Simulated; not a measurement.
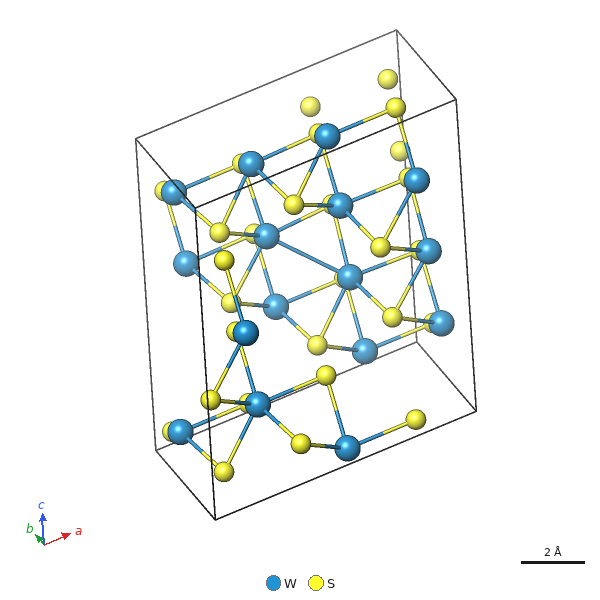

The crystal in a ball-and-stick representation, seen slightly off an axis. The supercell is drawn as a box. The host is WS$_{2}$, in a cell of 39 sites, and the cell carries a charge of -1.

**Name the defect and give its surroundings.**

A sulfur vacancy. Around the empty site lie three W at about 2.4 to 2.5 Å.

The numbers come from DFT PBE, scalar-relativistic, plane waves, PAW, using 420 eV cutoff, k-mesh 2×2×2, Gaussian smearing of 0.01 eV, collinear spins.

**Does the defect carry a magnetic moment?**

Yes, 1.0 μB in the cell.

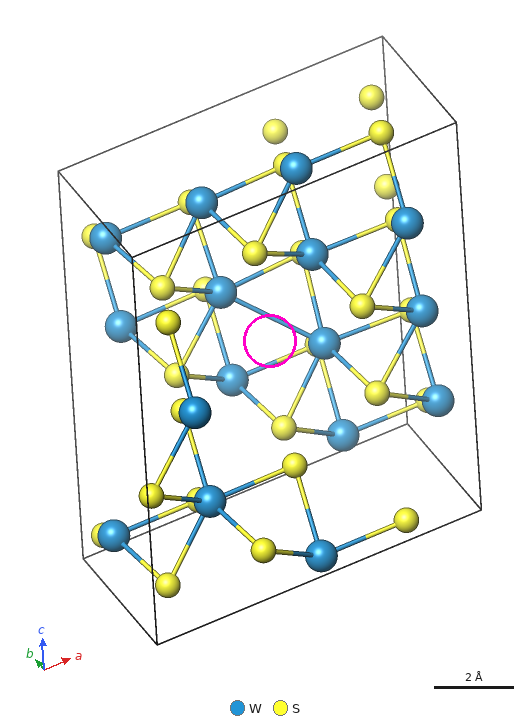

The same cell with a ring at the defect's site.

The atoms were relaxed in the host's cell with the program, DFT PBE, scalar-relativistic, plane waves, PAW.

Timing: the PBE relaxation behind this (38 atoms in its input) needed 3.8 min (wall time) on 4 threads of Intel Xeon Platinum 8488C (Sapphire Rapids), with a peak memory of 4 GiB. The machine was shared, so the time is rough. The program was a development build.
